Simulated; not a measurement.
Molecular dynamics of WClO2F (part 1 of 2)

WClO2F, computed with RKS r2SCAN/def2-SVP.

The geometry comes from this level: PBE0-D4/def2-TZVP. Figures and captions count atoms from 1; the log counts them from 0 in places.

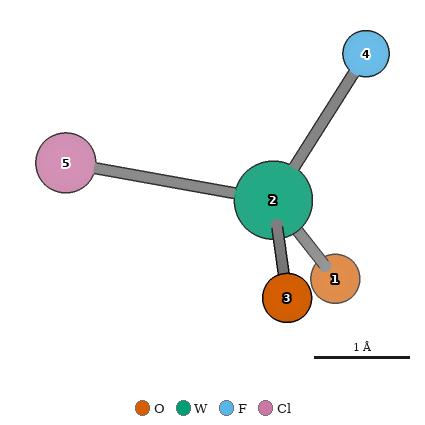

The input geometry (ball-and-stick view, seen at a tilt; atoms are numbered from 1 in the order of the input). Sticks mark near contacts.

Key numbers:

| quantity | value |
| --- | --- |
| outcome | finished |
| mean temperature over the second half | 278 K |
| trajectory | 50 steps, 25 fs |
| ensemble | nvt_nose_hoover |
| temperature in the input | 500 K |
| time step | 0.5 fs |
| potential energy (last step) | −21153.0593 eV |
| SCF solution under orbital rotations (last step) | stable |
| largest force (length of the vector) (last step) | 2.325 eV/Å |
| dipole moment (last step) | 1.61 D |
| hardware | 4 threads of AMD EPYC, 23 GiB of memory available, shared host |
| wall time | 88 s (CPU time 5.4 min) |
| peak memory | 0.2 GiB |

Remarks:

So short a trajectory is not equilibrated. The temperature stays far from the 500 K of the thermostat over the second half: the run isn't equilibrated.

Input:
```yaml
crystal:
  periodic: [false, false, false]
  atoms:
    - {symbol: O, position_ang: [-0.515645, -0.648381, 1.504548]}
    - {symbol: W, position_ang: [0.030321, -0.097244, 0.000439]}
    - {symbol: O, position_ang: [1.715128, -0.257150, 0.005784]}
    - {symbol: F, position_ang: [-0.683860, -1.154599, -1.338560]}
    - {symbol: Cl, position_ang: [-0.496045, 2.083675, -0.213710]}
basis:
  gaussian: {orbitals: def2-SVP}
hamiltonian: {xc: {name: r2SCAN}}
md: {timestep: 0.5 fs, n_steps: 50, ensemble: nvt_nose_hoover, temperature: 500, initial_velocities: maxwell_boltzmann, seed: 988}
```

Launch command:
```bash
dft run in.yaml --threads 4 --pin off --events-out ev --progress --plain --max-ram 10444MiB
```

What the program printed:
```
Functional definition: r2SCAN
  name "r2SCAN"
  cite "Furness, Kaplan, Ning, Perdew & Sun, J. Phys. Chem. Lett. 11, 8208 (2020) doi:10.1021/acs.jpclett.0c02405"
  cite "Furness, Kaplan, Ning, Perdew & Sun, J. Phys. Chem. Lett. 11, 9248 (2020) doi:10.1021/acs.jpclett.0c03077"
  parent r2scan
  parameter k0 = 0.174
  parameter k1 = 0.065
  parameter a1 = 4.9479
  exchange = r2scan_x(k0 = k0, k1 = k1, a1 = a1)
  correlation = r2scan_c
936 factors; their error is unknown
mean field evaluation 1: about -21136.8755 eV, gradient 9.5e1 eV
mean field evaluation 2: about -20810.1429 eV, gradient 3.4e2 eV
mean field evaluation 4: about -21150.7005 eV, gradient 3.9e1 eV
mean field evaluation 8: about -21153.2262 eV, gradient 6.2e-1 eV
mean field evaluation 16: about -21153.1750 eV, gradient 1.2e-3 eV
mean field -21153.17495563 eV, -777.3648414826 hartree, gradient 6.5e-5 eV, S^2 0.000000; 0 other end points of the search recorded, 0 dependent functions left out
the calculation of the forces begins
reference -21153.17497840 eV, -777.3648423191 hartree; 28, 28 occupied and 64, 64 virtual orbitals, 936 factors
md step     0: t =     0.00 fs  T =   500.0 K  F+E_penalty+E_count = -21153.17495563 eV  E_kin = 0.193890 eV  conserved = -21152.98106563 eV  (33 SCF iters)
these checks for a lower state are left out or cut short: starts, cluster_reference, orbital_swaps, neighbouring_geometries, increment
936 factors; their error is unknown
mean field -21153.17521201 eV, -777.3648509041 hartree, gradient 1.1e-5 eV, S^2 0.000000; 0 other end points of the search recorded, 0 dependent functions left out
the calculation of the forces begins
reference -21153.17523477 eV, -777.3648517407 hartree; 28, 28 occupied and 64, 64 virtual orbitals, 936 factors
md step     1: t =     0.50 fs  T =   500.7 K  F+E_penalty+E_count = -21153.17521201 eV  E_kin = 0.194147 eV  conserved = -21152.98106492 eV  (35 SCF iters)
[... from here on the SCF iterations and repeated set-up lines of each step are left out, up to the last step ...]
md step     2: t =     1.00 fs  T =   500.7 K  F+E_penalty+E_count = -21153.17524120 eV  E_kin = 0.194177 eV  conserved = -21152.98106403 eV  (34 SCF iters)
md step     3: t =     1.50 fs  T =   500.3 K  F+E_penalty+E_count = -21153.17505729 eV  E_kin = 0.193994 eV  conserved = -21152.98106296 eV  (34 SCF iters)
md step     4: t =     2.00 fs  T =   499.3 K  F+E_penalty+E_count = -21153.17467613 eV  E_kin = 0.193614 eV  conserved = -21152.98106188 eV  (34 SCF iters)
md step     5: t =     2.50 fs  T =   497.8 K  F+E_penalty+E_count = -21153.17411397 eV  E_kin = 0.193053 eV  conserved = -21152.98106089 eV  (34 SCF iters)
md step     6: t =     3.00 fs  T =   496.0 K  F+E_penalty+E_count = -21153.17338636 eV  E_kin = 0.192326 eV  conserved = -21152.98106000 eV  (34 SCF iters)
md step     7: t =     3.50 fs  T =   493.7 K  F+E_penalty+E_count = -21153.17250719 eV  E_kin = 0.191448 eV  conserved = -21152.98105929 eV  (35 SCF iters)
md step     8: t =     4.00 fs  T =   491.1 K  F+E_penalty+E_count = -21153.17148770 eV  E_kin = 0.190429 eV  conserved = -21152.98105879 eV  (34 SCF iters)
md step     9: t =     4.50 fs  T =   488.1 K  F+E_penalty+E_count = -21153.17033575 eV  E_kin = 0.189278 eV  conserved = -21152.98105854 eV  (35 SCF iters)
md step    10: t =     5.00 fs  T =   484.8 K  F+E_penalty+E_count = -21153.16905532 eV  E_kin = 0.187998 eV  conserved = -21152.98105853 eV  (34 SCF iters)
md step    11: t =     5.50 fs  T =   481.2 K  F+E_penalty+E_count = -21153.16764639 eV  E_kin = 0.186590 eV  conserved = -21152.98105879 eV  (34 SCF iters)
md step    12: t =     6.00 fs  T =   477.2 K  F+E_penalty+E_count = -21153.16610500 eV  E_kin = 0.185049 eV  conserved = -21152.98105928 eV  (34 SCF iters)
md step    13: t =     6.50 fs  T =   472.9 K  F+E_penalty+E_count = -21153.16442370 eV  E_kin = 0.183369 eV  conserved = -21152.98105995 eV  (34 SCF iters)
md step    14: t =     7.00 fs  T =   468.1 K  F+E_penalty+E_count = -21153.16259230 eV  E_kin = 0.181539 eV  conserved = -21152.98106073 eV  (34 SCF iters)
md step    15: t =     7.50 fs  T =   463.0 K  F+E_penalty+E_count = -21153.16059894 eV  E_kin = 0.179547 eV  conserved = -21152.98106161 eV  (34 SCF iters)
md step    16: t =     8.00 fs  T =   457.4 K  F+E_penalty+E_count = -21153.15843095 eV  E_kin = 0.177382 eV  conserved = -21152.98106239 eV  (34 SCF iters)
md step    17: t =     8.50 fs  T =   451.4 K  F+E_penalty+E_count = -21153.15607661 eV  E_kin = 0.175031 eV  conserved = -21152.98106304 eV  (34 SCF iters)
md step    18: t =     9.00 fs  T =   444.8 K  F+E_penalty+E_count = -21153.15352619 eV  E_kin = 0.172485 eV  conserved = -21152.98106360 eV  (34 SCF iters)
md step    19: t =     9.50 fs  T =   437.7 K  F+E_penalty+E_count = -21153.15077283 eV  E_kin = 0.169737 eV  conserved = -21152.98106378 eV  (33 SCF iters)
md step    20: t =    10.00 fs  T =   430.1 K  F+E_penalty+E_count = -21153.14781418 eV  E_kin = 0.166785 eV  conserved = -21152.98106364 eV  (34 SCF iters)
md step    21: t =    10.50 fs  T =   422.0 K  F+E_penalty+E_count = -21153.14465281 eV  E_kin = 0.163632 eV  conserved = -21152.98106315 eV  (34 SCF iters)
md step    22: t =    11.00 fs  T =   413.3 K  F+E_penalty+E_count = -21153.14129684 eV  E_kin = 0.160285 eV  conserved = -21152.98106229 eV  (34 SCF iters)
md step    23: t =    11.50 fs  T =   404.2 K  F+E_penalty+E_count = -21153.13776010 eV  E_kin = 0.156760 eV  conserved = -21152.98106101 eV  (34 SCF iters)
md step    24: t =    12.00 fs  T =   394.7 K  F+E_penalty+E_count = -21153.13406229 eV  E_kin = 0.153075 eV  conserved = -21152.98105946 eV  (34 SCF iters)
md step    25: t =    12.50 fs  T =   384.9 K  F+E_penalty+E_count = -21153.13022822 eV  E_kin = 0.149255 eV  conserved = -21152.98105760 eV  (34 SCF iters)
md step    26: t =    13.00 fs  T =   374.8 K  F+E_penalty+E_count = -21153.12628738 eV  E_kin = 0.145331 eV  conserved = -21152.98105550 eV  (34 SCF iters)
md step    27: t =    13.50 fs  T =   364.5 K  F+E_penalty+E_count = -21153.12227298 eV  E_kin = 0.141334 eV  conserved = -21152.98105324 eV  (34 SCF iters)
md step    28: t =    14.00 fs  T =   354.1 K  F+E_penalty+E_count = -21153.11822076 eV  E_kin = 0.137301 eV  conserved = -21152.98105090 eV  (34 SCF iters)
md step    29: t =    14.50 fs  T =   343.7 K  F+E_penalty+E_count = -21153.11416783 eV  E_kin = 0.133269 eV  conserved = -21152.98104856 eV  (34 SCF iters)
md step    30: t =    15.00 fs  T =   333.4 K  F+E_penalty+E_count = -21153.11015122 eV  E_kin = 0.129274 eV  conserved = -21152.98104629 eV  (34 SCF iters)
md step    31: t =    15.50 fs  T =   323.3 K  F+E_penalty+E_count = -21153.10620667 eV  E_kin = 0.125353 eV  conserved = -21152.98104420 eV  (34 SCF iters)
md step    32: t =    16.00 fs  T =   313.4 K  F+E_penalty+E_count = -21153.10236730 eV  E_kin = 0.121539 eV  conserved = -21152.98104233 eV  (35 SCF iters)
md step    33: t =    16.50 fs  T =   303.9 K  F+E_penalty+E_count = -21153.09866253 eV  E_kin = 0.117860 eV  conserved = -21152.98104077 eV  (36 SCF iters)
md step    34: t =    17.00 fs  T =   294.9 K  F+E_penalty+E_count = -21153.09511709 eV  E_kin = 0.114342 eV  conserved = -21152.98103954 eV  (36 SCF iters)
md step    35: t =    17.50 fs  T =   286.3 K  F+E_penalty+E_count = -21153.09175029 eV  E_kin = 0.111003 eV  conserved = -21152.98103869 eV  (36 SCF iters)
md step    36: t =    18.00 fs  T =   278.1 K  F+E_penalty+E_count = -21153.08857553 eV  E_kin = 0.107858 eV  conserved = -21152.98103822 eV  (35 SCF iters)
md step    37: t =    18.50 fs  T =   270.5 K  F+E_penalty+E_count = -21153.08559997 eV  E_kin = 0.104914 eV  conserved = -21152.98103816 eV  (35 SCF iters)
md step    38: t =    19.00 fs  T =   263.5 K  F+E_penalty+E_count = -21153.08282455 eV  E_kin = 0.102170 eV  conserved = -21152.98103847 eV  (35 SCF iters)
md step    39: t =    19.50 fs  T =   256.9 K  F+E_penalty+E_count = -21153.08024417 eV  E_kin = 0.099623 eV  conserved = -21152.98103913 eV  (33 SCF iters)
md step    40: t =    20.00 fs  T =   250.8 K  F+E_penalty+E_count = -21153.07784816 eV  E_kin = 0.097262 eV  conserved = -21152.98104011 eV  (36 SCF iters)
md step    41: t =    20.50 fs  T =   245.2 K  F+E_penalty+E_count = -21153.07562084 eV  E_kin = 0.095070 eV  conserved = -21152.98104135 eV  (35 SCF iters)
md step    42: t =    21.00 fs  T =   239.9 K  F+E_penalty+E_count = -21153.07354237 eV  E_kin = 0.093029 eV  conserved = -21152.98104279 eV  (35 SCF iters)
md step    43: t =    21.50 fs  T =   235.0 K  F+E_penalty+E_count = -21153.07158959 eV  E_kin = 0.091115 eV  conserved = -21152.98104438 eV  (36 SCF iters)
md step    44: t =    22.00 fs  T =   230.3 K  F+E_penalty+E_count = -21153.06973702 eV  E_kin = 0.089303 eV  conserved = -21152.98104602 eV  (35 SCF iters)
md step    45: t =    22.50 fs  T =   225.8 K  F+E_penalty+E_count = -21153.06795796 eV  E_kin = 0.087566 eV  conserved = -21152.98104771 eV  (35 SCF iters)
md step    46: t =    23.00 fs  T =   221.5 K  F+E_penalty+E_count = -21153.06622532 eV  E_kin = 0.085877 eV  conserved = -21152.98104936 eV  (35 SCF iters)
md step    47: t =    23.50 fs  T =   217.2 K  F+E_penalty+E_count = -21153.06451270 eV  E_kin = 0.084209 eV  conserved = -21152.98105091 eV  (35 SCF iters)
md step    48: t =    24.00 fs  T =   212.8 K  F+E_penalty+E_count = -21153.06279523 eV  E_kin = 0.082539 eV  conserved = -21152.98105232 eV  (35 SCF iters)
md step    49: t =    24.50 fs  T =   208.5 K  F+E_penalty+E_count = -21153.06105034 eV  E_kin = 0.080842 eV  conserved = -21152.98105355 eV  (35 SCF iters)
these checks for a lower state are left out or cut short: starts, cluster_reference, orbital_swaps, neighbouring_geometries, increment
936 factors; their error is unknown
mean field -21153.05925843 eV, -777.3605896887 hartree, gradient 1.3e-5 eV, S^2 0.000000; 0 other end points of the search recorded, 0 dependent functions left out
the calculation of the forces begins
reference -21153.05928116 eV, -777.3605905241 hartree; 28, 28 occupied and 64, 64 virtual orbitals, 936 factors
936 factors; their error is unknown
mean field evaluation 416: about -21135.9795 eV, gradient 9.6e1 eV
mean field -21153.05925843 eV, -777.3605896887 hartree, gradient 1.3e-5 eV, S^2 0.000000; 1 other end points of the search recorded, 0 dependent functions left out
the calculation of the forces begins
reference -21153.05928116 eV, -777.3605905241 hartree; 28, 28 occupied and 64, 64 virtual orbitals, 936 factors
md step    50: t =    25.00 fs  T =   204.0 K  F+E_penalty+E_count = -21153.05925843 eV  E_kin = 0.079100 eV  conserved = -21152.98105462 eV  (34 SCF iters)
```
